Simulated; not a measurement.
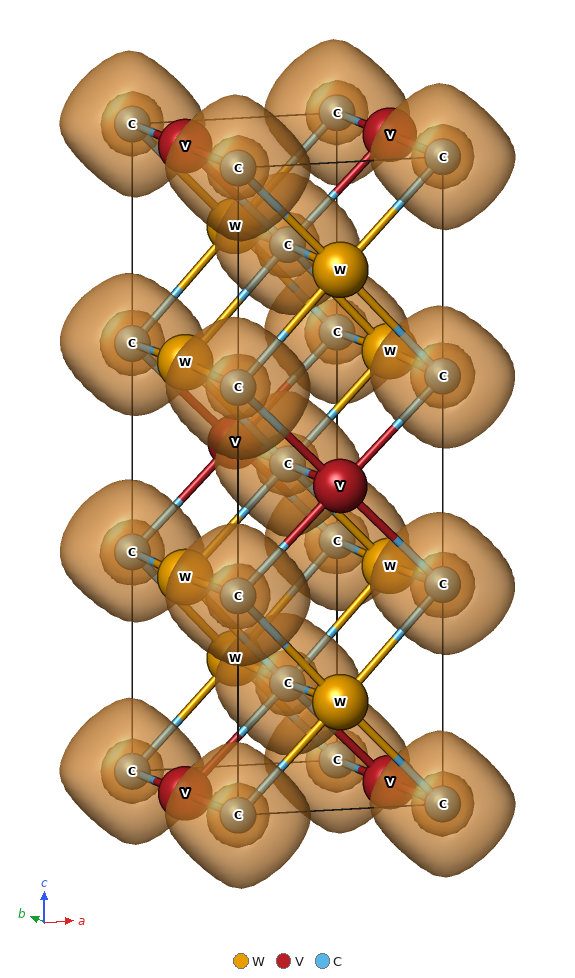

VW$_{2}$C$_{3}$. Isosurface of the electron localisation function at 0.6 (orange), seen slightly off an axis. Only the valence region is drawn (cores and ρ < 0.01 e/Å³ removed). Sticks mark near contacts.

Space group Immm; a structure from a database of computed crystals, not necessarily the ambient phase; computed pressure about −16 GPa in this cell; the program warned that a starting moment wasn't kept; spin-polarised, but the moments vanished.

Level of theory: Kohn-Sham DFT of a periodic cell, LDA, built-in PAW.

Describe the localisation domains.

Answer. At this value the surface marks out six regions wrapped around C (the valence shell of each), counted in one cell of 12 atoms. Regions shared between cells count once. Along the contacts the grid gives the following. V–C (2.12 Å): the ELF peaks at about 0.75 in the valence shell of C, 0.7 Å from its nucleus, and is about 0.25 at the midpoint. W–C (2.15 Å): the ELF peaks at about 0.75 in the valence shell of C, 0.7 Å from its nucleus, and is about 0.25 at the midpoint.

Does the calculation give a band gap?

Answer. It is gapless in this calculation (a metal or semimetal).

Timing: the LDA single point behind this (6 atoms in its input) took 14 s of wall time on 2 threads of Intel Xeon Platinum 8488C (Sapphire Rapids), with a peak memory of 0.64 GiB. The command was `dft run input.yaml --threads 2 --pin off --max-ram 5632MiB --backend cpu --events-out ev --progress --plain --runs-dir out`. The host was shared with other jobs. The program was a development build.
